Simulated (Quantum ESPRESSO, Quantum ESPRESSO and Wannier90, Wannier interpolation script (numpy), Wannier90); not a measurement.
# TiAg: Hall response under strain

How sensitive is the Hall response of TiAg to the lattice?

Method: PBE, plane waves, spinors with spin–orbit coupling; Wannier interpolation, in Quantum ESPRESSO and Wannier90.

## (1) Starting point

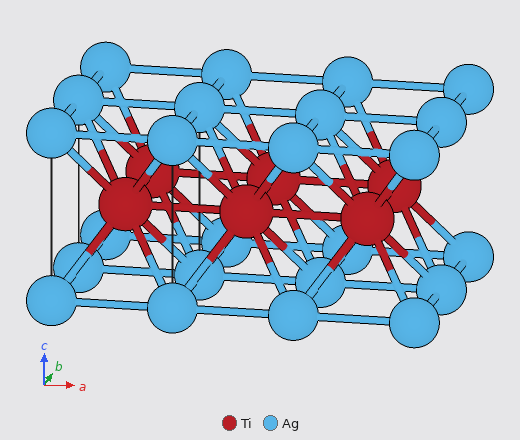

Start, viewed slightly off an axis; titanium red, silver blue. 3×2×1 cells are drawn. Some periodic images of atoms are drawn too.

The cell is taken from the Crystallography Open Database. 

## (2) The state with spin–orbit coupling, Quantum ESPRESSO

Without spin–orbit coupling the anomalous Hall conductivity of a collinear magnet vanishes, so the run uses two-component states. It also sets the energy scale for the windows of the Wannier step. With the coupling on, the direction of the moments lowers the symmetry and decides which components may be finite.

Starting order: parallel moments, majority spin along (0.00, 0.00, 1.00).

The input, scf.in:

```
&control
  calculation = 'scf', prefix = 'w', outdir = './tmp', pseudo_dir = './pseudo'
/
&system
  ibrav = 0, nat = 2, ntyp = 2
  ecutwfc = 71
  occupations = 'smearing', smearing = 'fd', degauss = 0.003675
  nbnd = 55
  noncolin = .true., lspinorb = .true.
  starting_magnetization(1) = 0.125, angle1(1) = 0.0000, angle2(1) = 0.0000
/
&electrons
  conv_thr = 1e-09, mixing_beta = 0.4, mixing_mode = 'plain', electron_maxstep = 100
/
CELL_PARAMETERS angstrom
 2.90200000 0.00000000 0.00000000
 0.00000000 2.90200000 0.00000000
 0.00000000 0.00000000 4.07700000
ATOMIC_SPECIES
 Ti 1.0 Ti.upf
 Ag 1.0 Ag.upf
ATOMIC_POSITIONS crystal
 Ti 0.50000000 0.50000000 0.50000000
 Ag 0.00000000 0.00000000 0.00000000
K_POINTS automatic
 7 7 5 0 0 0
```

Run with:

```console
$ OMP_NUM_THREADS=1 mpirun -n 4 pw.x -nk 4 -in scf.in > scf.out
```

What it wrote:

```text
[excerpt: banner, timings and solver notes left out]
Program PWSCF v.7.5 starts
     bravais-lattice index     =            0
     lattice parameter (alat)  =       5.4840  a.u.
     unit-cell volume          =     231.7033 (a.u.)^3
     number of atoms/cell      =            2
     number of atomic types    =            2
     number of electrons       =        31.00
     number of Kohn-Sham states=           55
[...]
Called by *egterg:
     Called by h_psi:
                                        0.00s GPU  (     408 calls)
     General routines
     Parallel routines
=------------------------------------------------------------------------------=
   JOB DONE.
=------------------------------------------------------------------------------=
=------------------------------------------------------------------------------=
   JOB DONE.
=------------------------------------------------------------------------------=
[key lines of the parts left out:]
total magnetization       =    -0.00    -0.00     1.05 Bohr mag/cell
!    total energy              =    -428.69240051 Ry
the Fermi energy is    15.6369 ev
convergence has been achieved in  13 iterations
```

The job ended after 61 s (4 MPI ranks of Intel Xeon at 2.70GHz, shared host).

Numbers from this step:

```
Fermi energy           : 15.64 eV
magnetization          : 0, 0, 1.05 μB
absolute magnetization : 1.05 μB
```

The run ends ferromagnetic, in the typed pattern.

## (3) States on the Wannier mesh

This interface needs every point of a uniform mesh, without symmetry, and many empty states for the outer window.

The input, nscf.in:

```
&control
  calculation = 'nscf', prefix = 'w', outdir = './tmp', pseudo_dir = './pseudo', verbosity = 'low'
/
&system
  ibrav = 0, nat = 2, ntyp = 2
  ecutwfc = 71
  occupations = 'smearing', smearing = 'fd', degauss = 0.003675
  nbnd = 90
  noncolin = .true., lspinorb = .true.
  starting_magnetization(1) = 0.125, angle1(1) = 0.0000, angle2(1) = 0.0000
  nosym = .true., noinv = .true.
/
&electrons
  conv_thr = 1e-09, mixing_beta = 0.4, mixing_mode = 'plain', electron_maxstep = 100, diago_full_acc = .true.
/
CELL_PARAMETERS angstrom
 2.90200000 0.00000000 0.00000000
 0.00000000 2.90200000 0.00000000
 0.00000000 0.00000000 4.07700000
ATOMIC_SPECIES
 Ti 1.0 Ti.upf
 Ag 1.0 Ag.upf
ATOMIC_POSITIONS crystal
 Ti 0.50000000 0.50000000 0.50000000
 Ag 0.00000000 0.00000000 0.00000000
K_POINTS crystal
100
 0.0000000000 0.0000000000 0.0000000000 0.01000000
 0.0000000000 0.0000000000 0.2500000000 0.01000000
 0.0000000000 0.0000000000 0.5000000000 0.01000000
 ... (the rest of the uniform mesh)
```

Run with:

```console
$ OMP_NUM_THREADS=1 mpirun -n 4 pw.x -nk 4 -in nscf.in > nscf.out
```

What it wrote:

```text
[excerpt: banner, timings and solver notes left out]
[banner, memory and clock lines left out]
     bravais-lattice index     =            0
     lattice parameter (alat)  =       5.4840  a.u.
     unit-cell volume          =     231.7033 (a.u.)^3
     number of atoms/cell      =            2
     number of atomic types    =            2
     number of electrons       =        31.00
     number of Kohn-Sham states=           90
     kinetic-energy cutoff     =      71.0000  Ry
     charge density cutoff     =     284.0000  Ry
[...]
new r_m :   0.4111 (alat units)  2.2547 (a.u.) for type    2
     The potential is recalculated from file :
     ./tmp/w.save/charge-density
     Starting wfcs are   40 randomized atomic wfcs +   50 random wfcs
     Band Structure Calculation
     End of band structure calculation
     Number of k-points >= 100: set verbosity='high' to print the bands.
     the Fermi energy is    15.7581 ev
     (compare with:    15.6369 eV, computed in scf)
     XML data file, pseudopotentials, collected wavefunctions
                                        0.00s GPU  (     967 calls)
                                        0.00s GPU  (     967 calls)
```

Wall time 3.3 min (4 MPI ranks).

## (4) The interface to Wannier90

Overlaps between neighbouring points give spreads and the position operator; the spin matrices serve the spin current.

The input, pw2wan.in:

```
&inputpp
  outdir = './tmp', prefix = 'w', seedname = 'w'
  write_mmn = .true., write_amn = .true., write_spn = .true., spn_formatted = .true.
/
```

Run with:

```console
$ OMP_NUM_THREADS=1 mpirun -n 4 pw2wannier90.x -in pw2wan.in > pw2wannier90.out
```

What it wrote:

```text
[excerpt: banner, timings and solver notes left out]
[banner, memory and clock lines left out]
     Reading nscf_save data
     ./tmp/w.save/
     IMPORTANT: XC functional enforced from input :
     Exchange-correlation= PBE
                           (   1   4   3   4   0   0   0)
     Any further DFT definition will be discarded
     Please, verify this is what you really want
     Reading collected, re-writing distributed wavefunctions
      Spin CASE ( non-collinear )
  Wannier mode is: standalone
  -----------------
  *** Reading nnkp
  -----------------
[...]
0.500000    0.500000    0.702447  1  1  1    1.000000
[... cut ...]
  *** Compute  A projections
  Number of local k points =      100
  AMN calculated
  ---------------
  *** Compute  M
  ---------------
  Number of local k points =      100
  MMN calculated
  ------------------
  *** Compute  Spin
  ------------------
  Number of local k points =      100
  SPIN calculated
  *** Orbital terms are not computed
  *** SHC terms are not computed
  ----------------
  *** Write bands
  ----------------
  *** Plot info is not printed
  *** Parity info is not printed
  ------------
  *** Stop pp
  ------------
     Internal routines:
     Internal routines:
```

Elapsed: 46 s, on 4 MPI ranks.

## (5) Wannier90

The subspace is chosen for smoothness across the zone with the frozen states kept; with no localisation steps the functions are the projections of the trial orbitals on that subspace.

The input, w.win:

```
num_wann = 36
num_bands = 74
exclude_bands = 1-16
dis_win_max = 55.26
dis_froz_max = 18.64
dis_num_iter = 100
dis_conv_tol = 1e-7
dis_mix_ratio = 0.8
num_iter = 0
conv_tol = 1e-6
conv_window = 4
num_print_cycles = 50
guiding_centres = true
spinors = true
spn_formatted = true
write_u_matrices = true
begin projections
f=0.500000,0.500000,0.500000:s;p;d
f=0.000000,0.000000,0.000000:s;p;d
end projections
begin unit_cell_cart
ang
 2.90200000 0.00000000 0.00000000
 0.00000000 2.90200000 0.00000000
 0.00000000 0.00000000 4.07700000
end unit_cell_cart
begin atoms_frac
Ti 0.50000000 0.50000000 0.50000000
Ag 0.00000000 0.00000000 0.00000000
end atoms_frac
mp_grid = 5 5 4
begin kpoints
 0.0000000000 0.0000000000 0.0000000000
 0.0000000000 0.0000000000 0.2500000000
 0.0000000000 0.0000000000 0.5000000000
 ... (the rest of the uniform mesh)
end kpoints
```

Run with:

```console
$ OMP_NUM_THREADS=1 mpirun -n 4 wannier90.x w > wannier90.out
```

What it wrote:

```text
[excerpt: banners, tables of k-points and intermediate centres left out]
                                    SYSTEM
                                    ------
                              Lattice Vectors (Ang)
                    a_1     2.902000   0.000000   0.000000
                    a_2     0.000000   2.902000   0.000000
                    a_3     0.000000   0.000000   4.077000
                   Unit Cell Volume:      34.33488  (Ang^3)
                        Reciprocal-Space Vectors (Ang^-1)
                    b_1     2.165122   0.000000   0.000000
[...]
 All done: wannier90 exiting
```

Read from the output:

```yaml
gauge_invariant_spread: 27.06 Å²
diagonal_spread: 5.30e-5 Å²
off_diagonal_spread: 19.87 Å²
total_spread: 46.93 Å²
```

Interpolated by postw90 (geninterp) along a path through the zone, the model misses the run's bands near the Fermi energy by 15 meV r.m.s. (73 meV at most).

## (6) Sums over the zone

The Berry curvature peaks sharply where spin–orbit coupling splits states near the Fermi energy, so the sum is repeated on finer meshes, and a temperature smooths the occupation step.

A script takes Wannier90's subspace and gauge as they are, with no iterations of its own, and reads the exact spin matrices. Pairs of states closer than 0.02 eV are damped in the spin and orbital sums (the key broadening serves the optics alone). Meshes are rounded to multiples of the Wannier mesh, and the results are averaged over the point group, which imposes its zeros and equalities. The key l_leaves_out drops the listed p shells from the orbital operator. Vectors are given as (σ_yz, σ_zx, σ_xy). The axis is that of the majority spin, which the programs print as a positive magnetization (up less down electrons); the magnetic moment of electrons points against their spin, so papers that count along it give the other sign.

The input, berry.in:

```
seed = w
model = wannier90
reduce_mesh = true
fermi_energy = 15.63687
temperature = 300
threads = 4
electrons = 15
moments = 0.000 -0.000 0.774  -0.000 -0.000 0.065
meshes = 35 35 28  70 70 56  105 105 84
outer_window = 8.01 55.26
frozen_window = 8.01 18.64
l_leaves_out = 2 5  # p shells of the metals
broadening = 0.05
plane = -0.5 -0.5 -0.0  1 0 0  0 1 0
plane_points = 61
node_window = 0.2
node_mesh = 14
```

Run with:

```console
$ python berry.py berry.in
```

What it wrote:

```text
Wannier interpolation of Berry-phase quantities

 bands 74, functions 36, k-points 100 (5 5 4), neighbours 6
 states in the outer window: 64 to 73; frozen: 19 to 24
 subspace: Omega_I = 27.0603 A^2 [...]; least singular value of the projections 1.72e-01; [...]; share on the trial orbitals 0.9943
 total spread 46.9306 A^2
   n      centre (A)                     spread (A^2)
   1    1.4510    1.4510    2.0385     2.1064
   2    1.4510    1.4510    2.0385     2.1238
   3    1.4510    1.4510    2.0385     2.1983
   4    1.4510    1.4510    2.0385     2.2393
   5    1.4510    1.4510    2.0385     2.1063
   6    1.4510    1.4510    2.0385     2.1256
[...]
sums are averaged over 16 operations of the point group (8 with time reversal)
 Fermi level of the model for 15 electrons at 300 K: 15.6960 eV (+59 meV from the typed one)
 model ready after 34 s

 anomalous Hall conductivity at the Fermi level (S/cm)
   mesh            T = 0: yz          zx          xy    |  T: yz          zx          xy       seconds   points summed
   35   35   28          0.0         0.0       -17.9  |         0.0         0.0        10.4      63.0     34300
   70   70   56          0.0         0.0        -3.4  |         0.0         0.0        -0.7      52.6     28800
  105  105   84          0.0         0.0        17.0  |         0.0         0.0        31.7     123.6     72600
 mesh 35 35 28: spin Hall z:xy x:yz y:zx     -13.8     361.0     229.2; orbital    2524.7    2181.9    2163.3; Nernst   0.000   0.000   0.281
 mesh 70 70 56: spin Hall z:xy x:yz y:zx     -13.6     336.3     234.7; orbital    2526.6    2197.3    2161.1; Nernst   0.000   0.000   0.029
 mesh 105 105 84: spin Hall z:xy x:yz y:zx     -12.3     335.7     227.0; orbital    2527.0    2179.2    2160.9; Nernst   0.000   0.000   0.520
 largest part removed by the averaging on the shifted mesh 35 35 28 (noise of model and mesh): ahc 1, shc 21, ohc 53

 at the Fermi level, T = 300 K: states below 15.000, density of states 1.964 /eV a cell
 anomalous Nernst conductivity yz zx xy (A/(m K)):     0.000     0.000     0.520
 plasma energies xx yy zz (eV):    5.362    5.362    5.090
 spin moment of the model (muB):    0.000    0.000    0.990
 orbital moment about the atoms (muB):   0.0000   0.0000  -0.0128
 spin Hall conductivity ((hbar/e) S/cm); rows current, columns field
   x         0.0        0.0        0.0
             0.0        0.0      335.7
             0.0     -227.0        0.0
   y         0.0        0.0     -335.7
             0.0        0.0        0.0
           227.0        0.0        0.0
   z         0.0      -12.3        0.0
            12.3        0.0        0.0
             0.0        0.0        0.0
 orbital (atom-centred) Hall conductivity ((hbar/e) S/cm); rows current, columns field
   x         0.0        0.0        0.0
             0.0        0.0     2179.2
             0.0    -2160.9        0.0
   y         0.0        0.0    -2179.2
             0.0        0.0        0.0
          2160.9        0.0        0.0
   z         0.0     2527.0        0.0
         -2527.0        0.0        0.0
             0.0        0.0        0.0
[...]
curvature map on 61 x 61 points: largest |Omega| x y z (A^2)        0.0        0.0       20.5

 touching points of neighbouring bands within 0.2 eV: 40 found (24 s; the search isn't exhaustive)
    k (fractional)              lower band  E-EF (eV)  Chern number
  -0.2458   0.2434  -0.1941       14      -0.117 line or unresolved
   0.2433  -0.2459  -0.1941       14      -0.117 line or unresolved
  -0.2100  -0.2793   0.1950       14      -0.142 line or unresolved
   0.1553   0.4393   0.0000       15      -0.199 line or unresolved
   0.4393   0.1553   0.0000       15      -0.199 line or unresolved
  -0.3361  -0.2105   0.5000       15       0.168 line or unresolved
  -0.2105  -0.3361   0.5000       15       0.168 line or unresolved
  -0.2100  -0.2793  -0.1950       14      -0.142 line or unresolved
  -0.2793  -0.2100  -0.1950       14      -0.142 line or unresolved
   0.1837  -0.4219   0.1034       15      -0.004 line or unresolved
  -0.4219   0.1837   0.1034       15      -0.004 line or unresolved
  -0.4212  -0.1908   0.0000       15       0.018 line or unresolved
  -0.1908  -0.4212   0.0000       15       0.018 line or unresolved
   0.2229  -0.0521   0.0000       14      -0.101 line or unresolved
  -0.0521   0.2229   0.0000       14      -0.101 line or unresolved
   0.0938   0.2243   0.0000       14      -0.071 line or unresolved
   0.2243   0.0938   0.0000       14      -0.071 line or unresolved
   0.1837  -0.4219  -0.1034       15      -0.004 line or unresolved
  -0.4219   0.1837  -0.1034       15      -0.004 line or unresolved
  -0.2447  -0.2446  -0.1941       14      -0.116 line or unresolved
   0.2777  -0.2116  -0.1949       14      -0.140 line or unresolved
  -0.2116   0.2777  -0.1949       14      -0.140 line or unresolved
  -0.1944  -0.2158   0.0000       14       0.041 line or unresolved
  -0.4066   0.1833   0.0000       16       0.152 line or unresolved
   0.1833  -0.4066   0.0000       16       0.152 line or unresolved
   0.2100   0.2793   0.1950       14      -0.142 line or unresolved
   0.2793   0.2100   0.1950       14      -0.142 line or unresolved
  -0.2446   0.2446   0.1941       14      -0.116 line or unresolved
   0.2446  -0.2446   0.1941       14      -0.116 line or unresolved
   0.2100   0.2793  -0.1950       14      -0.142 line or unresolved
   0.2793   0.2100  -0.1950       14      -0.142 line or unresolved
  -0.1837   0.4219  -0.1034       15      -0.004 line or unresolved
   0.4219  -0.1837  -0.1034       15      -0.004 line or unresolved
   0.1672  -0.4140  -0.5000       15      -0.112 line or unresolved
  -0.4140   0.1672  -0.5000       15      -0.112 line or unresolved
   0.2491  -0.2402  -0.1941       14      -0.117 line or unresolved
  -0.2402   0.2491  -0.1941       14      -0.117 line or unresolved
  -0.1933   0.3691   0.5000       15       0.068 line or unresolved
   0.3691  -0.1933   0.5000       15       0.068 line or unresolved
   0.2100  -0.2793   0.1950       14      -0.142 line or unresolved

 done after 306 s
```

Elapsed: 5.1 min, on 4 threads; peak memory 0.45 GiB; 17 min of CPU time.

Counting electrons on the dense mesh moves the Fermi energy by +59 meV from the typed one; the mesh and smearing of the self-consistent run and the miss of the model all enter. All sums of the script use the moved value.

The model follows the run's bands within 1.5 eV of the Fermi energy to 15 meV r.m.s. and 73 meV at worst, inside the 50 and 400 meV that were set as limits.

On the meshes from coarse to fine the Hall conductivity along the spin axis at 300 K reads 10, -1 and 32 S/cm. The last step changes it by about 102 %, so the sum is not converged.

On the meshes from coarse to fine the spin Hall component z:xy at 300 K reads -14, -14 and -12 (hbar/e) S/cm. The value is small, and the last step changes it by about 1.

T = 300 K, mesh [105, 105, 84]. Table of anomalous Hall conductivity, xy by shift of the Fermi energy, zero at the neutral filling:

| shift of the Fermi energy (eV) | anomalous Hall conductivity, xy (S/cm) |
| --- | --- |
| -1.50 | -42.8 |
| -1.25 | -264 |
| -1.00 | -64.9 |
| -0.75 | 236 |
| -0.50 | 124 |
| -0.25 | 80.8 |
| 0.00 | 31.7 |
| 0.25 | 17.6 |
| 0.50 | 82.1 |
| 0.75 | -28.4 |
| 1.00 | -9 |
| 1.25 | 56 |
| 1.50 | 94.6 |

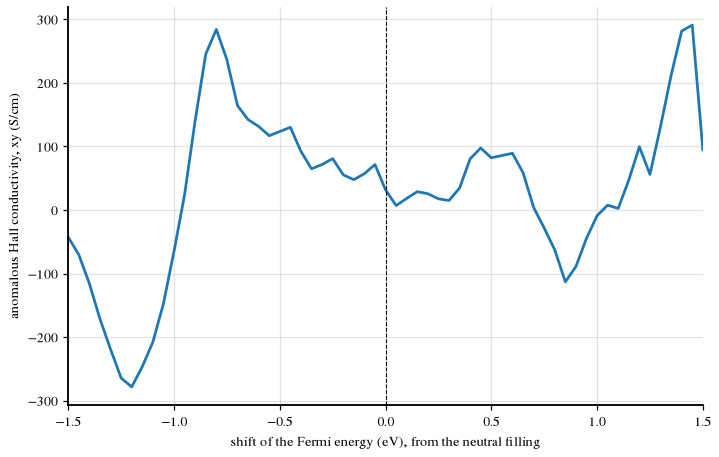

Anomalous Hall conductivity, xy, plotted against shift of the Fermi energy.

T = 300 K, mesh [105, 105, 84]. Spin Hall conductivity, z:xy against shift of the Fermi energy, zero at the neutral filling:

| shift of the Fermi energy (eV) | spin Hall conductivity, z:xy ((hbar/e) S/cm) |
| --- | --- |
| -1.4 | 77.5 |
| -1.2 | 194 |
| -1.0 | 234 |
| -0.8 | 289 |
| -0.6 | 211 |
| -0.4 | 145 |
| -0.2 | 29.4 |
| 0.0 | -12.3 |
| 0.2 | -42.7 |
| 0.4 | -32.7 |
| 0.6 | -52.4 |
| 0.8 | 19.7 |
| 1.0 | -31.8 |
| 1.2 | -89.5 |
| 1.4 | -33.9 |

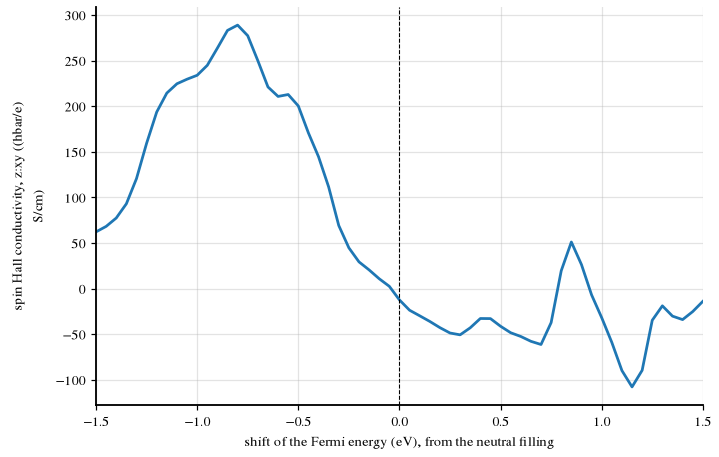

Spin Hall conductivity, z:xy against shift of the Fermi energy.

## (7) SCF on spinors, Quantum ESPRESSO

The cell is changed (axial strain -0.040, counted from the unstrained cell), and the chain is run anew.

Starting order: parallel moments, majority spin along (0.00, 0.00, 1.00).

The cell differs from the one that the last finished run ended in (a 2.902 → 2.962 Å, b 2.902 → 2.962 Å, c 4.077 → 3.914 Å).

scf.in: that of step 2 with these lines changed.

```diff
@@ -15,5 +15,5 @@
 CELL_PARAMETERS angstrom
- 2.90200000 0.00000000 0.00000000
- 0.00000000 2.90200000 0.00000000
- 0.00000000 0.00000000 4.07700000
+ 2.96184135 0.00000000 0.00000000
+ 0.00000000 2.96184135 0.00000000
+ 0.00000000 0.00000000 3.91392000
 ATOMIC_SPECIES
@@ -25,2 +25,2 @@
 K_POINTS automatic
- 7 7 5 0 0 0
+ 7 7 6 0 0 0
```

Run with:

```console
$ OMP_NUM_THREADS=1 mpirun -n 4 pw.x -nk 4 -in scf.in > scf.out
```

What it wrote:

```text
[excerpt: banner, timings and solver notes left out]
[banner, memory and clock lines left out]
     bravais-lattice index     =            0
     lattice parameter (alat)  =       5.5971  a.u.
     unit-cell volume          =     231.7033 (a.u.)^3
     number of atoms/cell      =            2
     number of atomic types    =            2
     number of electrons       =        31.00
[...]
xc contribution           =     -63.75876680 Ry
     ewald contribution        =    -292.17066320 Ry
     total magnetization       =     0.00     0.00     1.12 Bohr mag/cell
     absolute magnetization    =     1.12 Bohr mag/cell
     convergence has been achieved in  13 iterations
     XML data file, charge density, pseudopotentials, collected wavefunctions
                                        0.00s GPU  (     511 calls)
                                        0.00s GPU  (     511 calls)
[key lines of the parts left out:]
!    total energy              =    -428.69063970 Ry
the Fermi energy is    15.6578 ev
```

Run time: 71 s. Hardware: 4 MPI ranks; 4.7 min of CPU time.

This step gave:

- Fermi energy: 15.66 eV
- magnetization: 0, 0, 1.12 μB
- absolute magnetization: 1.12 μB

The run ends ferromagnetic, in the typed pattern.

(Part 1 of 2 ends here.)

[Logs and program files are shortened in this print: banners, set-up blocks, solver, clock and traceback lines can be left out without a mark of their own.]

[Logs are printed without paths, hosts, clocks, repeated set-up lines and the standing remarks that a program may print on its own settings, such as how far it seeks lower states.]

[Hosts, paths, dates, database ids (printed as entryN), source tags and the programs' standing remarks are cut or masked in the printed files.]

[Where a cell is said to come from a database of computed structures, the database is the Materials Project.]

[Lattice constants of own cells that a recipe calls measured were typed without a cited source.]
